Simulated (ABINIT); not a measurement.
# How AlP absorbs and reflects light

Aim: the dielectric function of AlP, and the optical constants that follow from it. The cell comes from an older database entry, whose edges can differ from later determinations, mostly by under a per cent.

Program: ABINIT 10.8.3. Level of theory: DFT, PBE, plane waves with norm-conserving potentials (PseudoDojo), scalar-relativistic, independent-particle linear optical response without local fields. Results are calculated unless marked as measured.

The database entry behind the starting cell differs from later determinations by our own check (0.1 to 0.3 % short, probably kX units), so it need not match the best structure at ambient conditions.

## (1) The starting structure

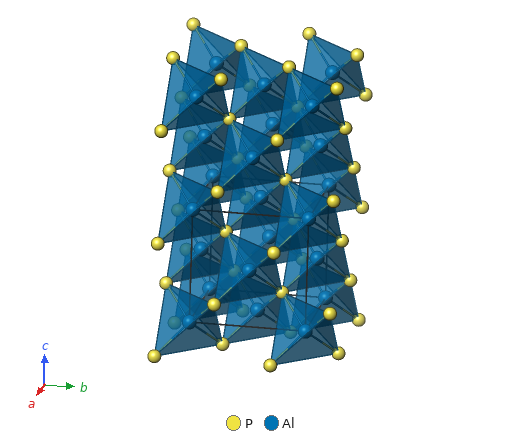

Start, viewed slightly off an axis; phosphorus yellow, aluminium blue. 1×1×2 cells are drawn. This picture shows the conventional cell, with its axes. Some periodic images of atoms are drawn too.

## (2) Ground state, bands and velocity matrix elements

First the ground state: is it a metal or has it a gap?

This step: DFT, PBE, plane waves with norm-conserving potentials (PseudoDojo), scalar-relativistic, ground state, bands at fixed density and velocity matrix elements (ABINIT 10.8.3).

File run.abi:

```
# ground state, bands on a dense mesh, and the derivatives d/dk of the wave functions
ndtset 3

ngkpt1 7 7 7
shiftk1 0.0 0.0 0.0
tolvrs1 1.0d-12
nband1 8
prtden1 1

iscf2 -2
getden2 1
ngkpt2 11 11 11
shiftk2 0.0 0.0 0.0
kptopt2 1
nband2 26
nbdbuf2 4
tolwfr2 1.0d-14

optdriver3 8
wfk_task3 "wfk_ddk"
prtevk3 1
getwfk3 2
getden3 1
iscf3 -2
ngkpt3 11 11 11
shiftk3 0.0 0.0 0.0
kptopt3 1
nband3 26

nshiftk 1
occopt 3
tsmear 0.001837
ecut 35.0
nstep 80
iomode 3
chksymbreak 0
chkprim 0
chksymtnons 0
acell 3*1.0 Angstrom
rprim
  0.000000000000 2.725500000000 2.725500000000
  2.725500000000 0.000000000000 2.725500000000
  2.725500000000 2.725500000000 0.000000000000
natom 2
ntypat 2
znucl 15 13
typat 1 2
xred
  0.750000000000 0.750000000000 0.750000000000
  0.000000000000 0.000000000000 0.000000000000
pseudos "P.upf, Al.upf"
```

Run with:

```bash
$ mpirun -n 4 abinit run.abi
```

Numbers of over 12 decimals in the logs are rounded to 6 here.

Log:

```text
DATASET    1 : space group F-4 3 m (#216); Bravais cF (face-center cubic)
 DATASET    2 : space group F-4 3 m (#216); Bravais cF (face-center cubic)
 DATASET    3 : space group F-4 3 m (#216); Bravais cF (face-center cubic)
            ngfft          40      40      40
                         0.06997    0.06997    0.06997    0.03499    0.01749    0.06997
                         0.06997    0.03499    0.01749    0.03499    0.06997    0.13994
                         0.00451    0.01803    0.01803    0.01803    0.01803    0.01803
                         0.01803    0.01803    0.01803    0.00902    0.00451    0.01803
                         0.01803    0.01803    0.01803    0.01803    0.01803    0.00902
                         0.00451    0.01803    0.01803    0.01803    0.01803    0.00902
                         0.00451    0.01803    0.01803    0.00902    0.00451    0.00902
                         0.01803    0.03606    0.03606    0.03606    0.01803    0.03606
                         0.03606    0.03606    0.03606    0.01803    0.01803    0.03606
                         0.00451    0.01803    0.01803    0.01803    0.01803    0.01803
                         0.01803    0.01803    0.01803    0.00902    0.00451    0.01803
                         0.01803    0.01803    0.01803    0.01803    0.01803    0.00902
                         0.00451    0.01803    0.01803    0.01803    0.01803    0.00902
                         0.00451    0.01803    0.01803    0.00902    0.00451    0.00902
                         0.01803    0.03606    0.03606    0.03606    0.01803    0.03606
                         0.03606    0.03606    0.03606    0.01803    0.01803    0.03606
== DATASET  1 ==================================================================
 Real(R)+Recip(G) space primitive vectors, cartesian coordinates (Bohr,Bohr^-1):
 R(1)=  0.0000000  5.1504486  5.1504486  G(1)= -0.0970789  0.0970789  0.0970789
 R(2)=  5.1504486  0.0000000  5.1504486  G(2)=  0.0970789 -0.0970789  0.0970789
 R(3)=  5.1504486  5.1504486  0.0000000  G(3)=  0.0970789  0.0970789 -0.0970789
 Unit cell volume ucvol=  2.7325314E+02 bohr^3
 Angles (23,13,12)=  6.00000000E+01  6.00000000E+01  6.00000000E+01 degrees
 getcut: wavevector=  0.0000  0.0000  0.0000  ngfft=  40  40  40
     iter   Etot(hartree)      deltaE(h)  residm     vres2
 ETOT  1  -9.267942    -9.268E+00 3.798E-02 8.057E+01
 ETOT  2  -9.287772    -1.983E-02 2.659E-03 4.254E+00
 ETOT  3  -9.288335    -5.631E-04 1.151E-03 2.854E-02
 ETOT  4  -9.288337    -1.807E-06 5.277E-04 2.400E-03
 ETOT  5  -9.288337    -1.256E-07 6.237E-04 1.443E-04
 ETOT  6  -9.288337    -5.416E-09 1.264E-04 7.123E-07
 ETOT  7  -9.288337    -2.773E-11 3.372E-04 5.450E-09
 ETOT  8  -9.288337    -3.801E-13 3.279E-05 1.091E-10
 ETOT  9  -9.288337    -5.862E-14 1.530E-04 4.282E-12
 ETOT 10  -9.288337    -7.994E-14 1.349E-05 1.637E-13
 At SCF step   10       vres2   =  1.64E-13 < tolvrs=  1.00E-12 =>converged.
 Cartesian components of stress tensor (hartree/bohr^3)
  sigma(1 1)= -9.09083109E-05  sigma(3 2)=  0.00000000E+00
  sigma(2 2)= -9.09083109E-05  sigma(3 1)=  0.00000000E+00
  sigma(3 3)= -9.09083109E-05  sigma(2 1)=  0.00000000E+00
 Mean square residual over all n,k,spin=   14.680E-08; max=  13.493E-06
 Fermi (or HOMO) energy (hartree) =   0.17294   Average Vxc (hartree)=  -0.33367
 Eigenvalues (hartree) for nkpt=  20  k points:
 kpt#   1, nband=  8, wtk=  0.00292, kpt=  0.0000  0.0000  0.0000 (reduced coord)
  -0.28171    0.14227    0.14227    0.14227    0.26450    0.31001    0.31001    0.31001
   2.00000    2.00000    2.00000    2.00000    0.00000    0.00000    0.00000    0.00000
kinetic             :  3.40141778313461E+00
hartree             :  9.19225066890097E-01
xc                  : -3.15352414136922E+00
Ewald energy        : -8.73435525365249E+00
psp_core            :  3.55436275216982E-01
local_psp           : -3.48513269919994E+00
non_local_psp       :  1.40859564351075E+00
internal            : -9.28833732546921E+00
'-kT*entropy'       : -7.87264566365233E-11
total_energy        : -9.28833732554794E+00
total_energy_eV     : -2.52748534548447E+02
 Cartesian components of stress tensor (hartree/bohr^3)
  sigma(1 1)= -9.09083109E-05  sigma(3 2)=  0.00000000E+00
  sigma(2 2)= -9.09083109E-05  sigma(3 1)=  0.00000000E+00
  sigma(3 3)= -9.09083109E-05  sigma(2 1)=  0.00000000E+00
-Cartesian components of stress tensor (GPa)         [Pressure=  2.6746E+00 GPa]
== DATASET  2 ==================================================================
 Real(R)+Recip(G) space primitive vectors, cartesian coordinates (Bohr,Bohr^-1):
 R(1)=  0.0000000  5.1504486  5.1504486  G(1)= -0.0970789  0.0970789  0.0970789
 R(2)=  5.1504486  0.0000000  5.1504486  G(2)=  0.0970789 -0.0970789  0.0970789
 R(3)=  5.1504486  5.1504486  0.0000000  G(3)=  0.0970789  0.0970789 -0.0970789
 Unit cell volume ucvol=  2.7325314E+02 bohr^3
 Angles (23,13,12)=  6.00000000E+01  6.00000000E+01  6.00000000E+01 degrees
 getcut: wavevector=  0.0000  0.0000  0.0000  ngfft=  40  40  40
 Mean square residual over all n,k,spin=   51.591E-16; max=  99.975E-16
 Eigenvalues (hartree) for nkpt=  56  k points:
 kpt#   1, nband= 26, wtk=  0.00075, kpt=  0.0000  0.0000  0.0000 (reduced coord)
  -0.28171    0.14227    0.14227    0.14227    0.26450    0.31001    0.31001    0.31001
   0.46634    0.46634    0.52194    0.59384    0.59384    0.59384    0.74050    1.01708
   1.01708    1.01708    1.06175    1.06175    1.11174    1.11174    1.11174    1.25676
== DATASET  3 ==================================================================
            ngfft          40      40      40
[...]
0.03606    0.03606    0.03606    0.01803    0.01803    0.03606
                         0.00451    0.01803    0.01803    0.01803    0.01803    0.01803
                         0.01803    0.01803    0.01803    0.00902    0.00451    0.01803
                         0.01803    0.01803    0.01803    0.01803    0.01803    0.00902
                         0.00451    0.01803    0.01803    0.01803    0.01803    0.00902
                         0.00451    0.01803    0.01803    0.00902    0.00451    0.00902
                         0.01803    0.03606    0.03606    0.03606    0.01803    0.03606
                         0.03606    0.03606    0.03606    0.01803    0.01803    0.03606
[shortened to cell, iterations, levels, energies and stress; the echo of variables, forces, comments, warnings and credits are left out]
```

Run time: 29 s. Hardware: 4 MPI ranks of AMD EPYC 7B13 (Zen 3), shared host; peak memory 0.1 GiB.

Read-outs, printed or worked out from the files:

| Quantity | Value |
| --- | --- |
| total energy | -9.288 Ha |
| gap on the k-mesh | 1.618 eV |
| direct gap on the mesh | 3.326 eV |

There is a gap, 1.62 eV on this mesh (points off the mesh can give less), so no carriers' term is needed.

## (3) Optical response

With the density converged, the vertical transitions are summed over the zone.

This step: DFT, PBE, plane waves with norm-conserving potentials (PseudoDojo), scalar-relativistic, independent-particle linear optical response without local fields (ABINIT 10.8.3).

File optic.abi:

```
&FILES
 ddkfile_1 = 'runo_DS3_1_EVK.nc',
 ddkfile_2 = 'runo_DS3_2_EVK.nc',
 ddkfile_3 = 'runo_DS3_3_EVK.nc',
 wfkfile = 'runo_DS2_WFK.nc'
/
&PARAMETERS
 broadening = 0.001837,
 domega = 0.0020212,
 maxomega = 0.80849,
 scissor = 0.0,
 tolerance = 0.002,
 nband_sum = 22
/
&COMPUTATIONS
 num_lin_comp = 1,
 lin_comp = 11,
 num_nonlin_comp = 0,
 num_linel_comp = 0,
 num_nonlin2_comp = 0
/
```

Run with:

```bash
$ optic optic.abi
```

Log:

```text

 OPTIC has originally been developed by
 S. Sharma, J. K. Dewhurst and C. Ambrosch-Draxl, Phys. Rev. B 67, 165332 (2003), and
 S. Sharma and C. Ambrosch-Draxl, Physica Scripta T 109 (2004).

 rprimd(bohr)      =   0.00000   5.15045   5.15045
                       5.15045   0.00000   5.15045
                       5.15045   5.15045   0.00000
 natom             =       2
 nkpt,mband        =      56      26
 ecut              =  35.00000 Ha
 newocc: new Fermi energy is       0.172415 , with nelect=      8.000000, Number of bisection calls: 24
 Fermi level: 4.6916  (eV)

 fermie            =   0.17241 Ha   4.69164 eV
 Scissor shift     =   0.00000 Ha
 Tolerance on closeness to singularities     =   0.00200 Ha
 Smearing factor      =   0.00184 Ha
 Will use the antiresonant approximation (meaning that the antiresonant terms are neglected)
 Will not perform the bands decomposition
 linear coeffs to be calculated :
 11
 non-linear coeffs to be calculated :

 electronic part of electro-optic coeffs to be calculated :

 non-linear coeffs (V2) to be calculated :

 linear optic matrix elements will be printed :0
 optic : Call pmat2cart
 No scissor shift to be applied. Returning to main optic routine.
 optic : Call linopt
  linopt            1           1
 calculated the component:           1           1   of dielectric function
  with broadening:         (0.000000,1.83700000000000009E-003)
 and scissors shift:   0.000000
 energy window:   39.788678      eV   1.462207      Ha
 optic : Call nlinopt
 optic : Call linelop
 optic : Call nonlinopt

================================================================================

 Calculation completed.
-
program: optic
version: 10.8.3
start_datetime:
end_datetime:
overall_cpu_time:           0.1
overall_wall_time:           0.1
mpi_procs: 1
omp_threads: 1
...
```

Elapsed: 0.77 s, on 1 thread; peak memory 0.05 GiB.

This step gave:

```
electronic dielectric constant ε∞, mean over x, y and z (by symmetry where fewer were run) : 8.732
centre of weight of the strongest loss peak in the window                                  : 17.24 eV
```

The Im ε, E ∥ x has structure finer than the step of the table below, so its rows give means over 1 eV, whole bins alone (the curve runs from 0.0550 to 21.9 eV). Peaks (eV: height): 4.5: 39.8, 4.9: 28.7, 5.6: 25.6, 6.4: 11.2.

Sum at mesh points, not converged in k; values under the direct gap are tails of Lorentzian lines. Im ε, E ∥ x against photon energy; means over each step:

```csv
photon energy (eV),"Im ε, E ∥ x"
1,0.0374
2,0.109
3,0.637
4,17.2
5,19.7
6,11.3
7,4.99
8,3.40
9,2.02
10,1.29
11,0.712
12,0.548
13,0.354
14,0.327
15,0.234
16,0.209
17,0.171
18,0.0976
19,0.0866
20,0.0625
21,0.0568
```

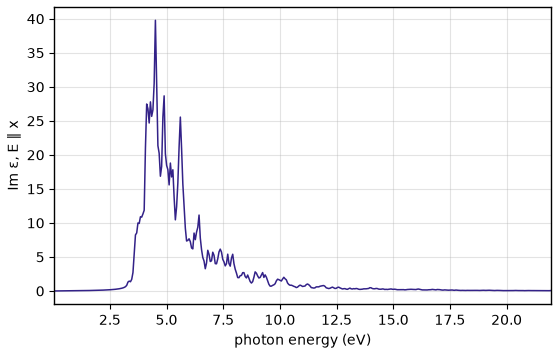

Im ε, E ∥ x against photon energy.

The reflectivity at normal incidence, E ∥ x has structure finer than the step of the table below, so its rows give means over 1 eV, whole bins alone (the curve runs from 0.0550 to 21.9 eV). Peaks (eV: height): 5.8: 73.5, 8.1: 74.6, 8.7: 72.8, 9.6: 80.6, 10.7: 77.0, 11.4: 74.8, 12.2: 73.1.

Sum at mesh points, not converged in k. Table of reflectivity at normal incidence, E ∥ x by photon energy; means over each step:

```csv
photon energy (eV),"reflectivity at normal incidence, E ∥ x (%)"
1,25.2
2,27.8
3,34.5
4,49.2
5,55.6
6,61.9
7,58.2
8,62.3
9,60.5
10,62.2
11,67.3
12,63.7
13,64.8
14,54.5
15,53.8
16,42.3
17,33.6
18,23.5
19,12.4
20,8.36
21,5.66
```

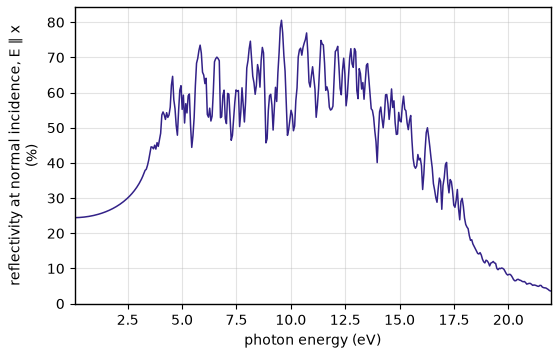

Reflectivity at normal incidence, E ∥ x, plotted against photon energy.

The loss function −Im 1/ε at q → 0, E ∥ x has structure finer than the step of the table below, so its rows give means over 2 eV, whole bins alone (the curve runs from 0.0550 to 21.9 eV). Peaks (eV: height): 16.0: 4.16, 16.5: 6.51, 16.9: 6.12, 17.2: 7.51, 17.4: 7.64, 17.7: 7.79, 17.9: 7.13.

Sum at mesh points, not converged in k; values under the direct gap are tails of Lorentzian lines. Table of loss function −Im 1/ε at q → 0, E ∥ x by energy loss; means over each step:

```csv
energy loss (eV),"loss function −Im 1/ε at q → 0, E ∥ x"
2,0.00101
4,0.0212
6,0.0711
8,0.128
10,0.190
12,0.346
14,1.06
16,3.77
18,4.35
20,0.766
```

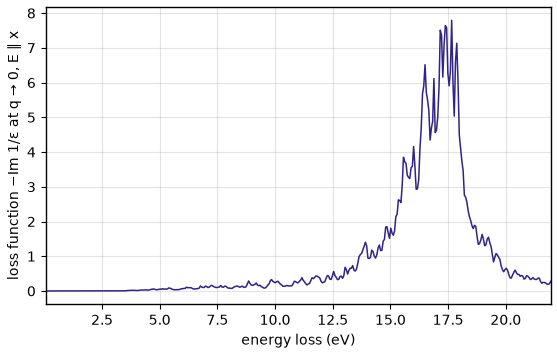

Loss function −Im 1/ε at q → 0, E ∥ x, plotted against energy loss.

At chosen wavelengths:

```csv
wavelength (nm),n,k,R (%),1/α
1550,2.99,0.005,24.9,26 µm
1064,3.03,0.007,25.4,12 µm
800,3.10,0.011,26.3,6.0 µm
633,3.21,0.015,27.5,3.3 µm
405,3.85,0.057,34.5,567 nm
365,4.33,0.160,39.0,182 nm
248,2.81,3.314,55.9,6.0 nm
```

Below the direct gap, k and the depth come from the tails of the Lorentzian lines, not from transitions.

Rows near the edge hang on the gap, which this functional as a rule makes too small, and phonon-assisted absorption is left out.

## (4) What came out

```yaml
electronic_dielectric_constant_eps_infinity_mean_over_x_y_and_z_by_symmetry_where_fewer_were_run_independent_particles: 8.73
centre_of_weight_of_the_strongest_loss_peak_in_the_window_first_axis: 17.2 eV
```

**Reading.** At this level (PBE, independent particles) AlP has ε∞ = 8.73 and n = 2.99 at 1550 nm. On the mesh the gap is 1.62 eV and the least direct gap 3.33 eV, so on this mesh the band edges lie at different points. Excitons and phonon-assisted transitions are missing, and so are local fields; PBE gaps are as a rule too small, which pulls the onset down and ε∞ up. The sum runs over mesh points 0.18 Å⁻¹ apart with no interpolation, so peaks are partly noise of the mesh and static values carry its error. Besides steps told in other documents, this task had 1 run with a known fault of program or setting; those not told in a step above aren't shown.

[Logs are printed without paths, hosts, clocks, repeated set-up lines and the standing remarks that a program may print on its own settings, such as how far it seeks lower states.]

[Hosts, paths, dates, database ids (printed as entryN), source tags and the programs' standing remarks are cut or masked in the printed files.]
